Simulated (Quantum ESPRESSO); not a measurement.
# The band structure of Na₃Bi₂

A single layer of Na₃Bi₂ with a rectangular cell, 6.4 Å from its lowest to its highest nuclei, a = 3.405 Å and b = 4.867 Å in the plane. These bands were computed with PBEsol and spin–orbit coupling in Quantum ESPRESSO (a plane-wave cutoff of 1197 eV and 12 × 8 × 1 k-points). Zero is the Fermi level.

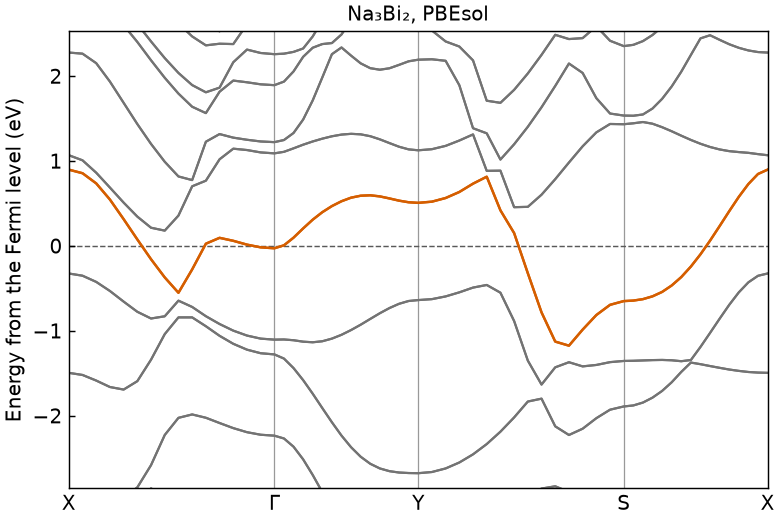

One band crosses the Fermi level on these lines, each for both spins, so there is no gap. It runs from −1.17 eV between S and Y (about 27 % of the way from S) to 0.90 eV at X.

Measured cost of this study's runs, whether or not they are used above (Quantum ESPRESSO's pw.x, PBEsol, spin-orbit, Na3Bi2, 5 atoms, cutoff 1197.3 eV), all on 8 MPI ranks of Arm Neoverse V2, shared host:

| run | k-mesh | wall time |
| --- | --- | --- |
| SCF | 12×8×1 | 13 min |
| bands at fixed density | – | 9.5 min |

Each time is that of one step. Some steps read the files of earlier runs, which need not all be listed here.

[This study's Quantum ESPRESSO runs used version 7.5.]
